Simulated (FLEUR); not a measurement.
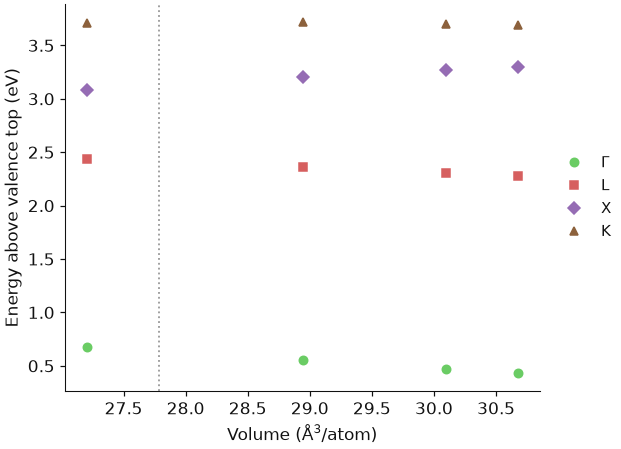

Lowest conduction level at each named k point, counted from the valence-band top at Γ. One run is left out (dotted line).

System: zincblende CdSe, space group F-43m (No. 216), 2 atoms in the primitive cell. The cell is scaled uniformly. FLEUR MaX-R8.1 (later development tree); PBE, all-electron, no spin polarisation, no spin-orbit coupling, 8×8×8 k mesh, Fermi-Dirac smearing of 0.05 eV.

| volume | Γ (eV) | L (eV) | X (eV) | K (eV) |
| --- | --- | --- | --- | --- |
| 27.21 Å³/atom | 0.68 | 2.44 | 3.09 | 3.71 |
| 28.94 Å³/atom | 0.55 | 2.36 | 3.20 | 3.72 |
| 30.10 Å³/atom | 0.47 | 2.31 | 3.27 | 3.70 |
| 30.68 Å³/atom | 0.43 | 2.28 | 3.30 | 3.69 |

**Fill in the row for 27.78 Å³/atom.**

Fits through the other points against the logarithm of the volume give 0.63 eV at Γ, 2.41 eV at L, 3.13 eV at X and 3.71 eV at K (straight lines). The run itself gives 0.63, 2.41, 3.13 and 3.72 eV, within 0.01 eV of the estimates.

Spin-orbit coupling is left out, which matters for Se. LDA, GGA and most meta-GGA functionals understate gaps. The usual form of CdSe is wurtzite, though both occur.

Wall-clock times with 2 atoms in the input: PBE equation of state (4 runs), 70 to 88 s each; PBE band structure, 88 s. They ran on one thread of Arm Neoverse V1. Launch command of the longest: `inpgen -f crystal.txt -profile fast; fleur_MPI; fleur_MPI (bands)`. This isn't a like-for-like benchmark. The hosts were shared with other jobs, which can slow a run.
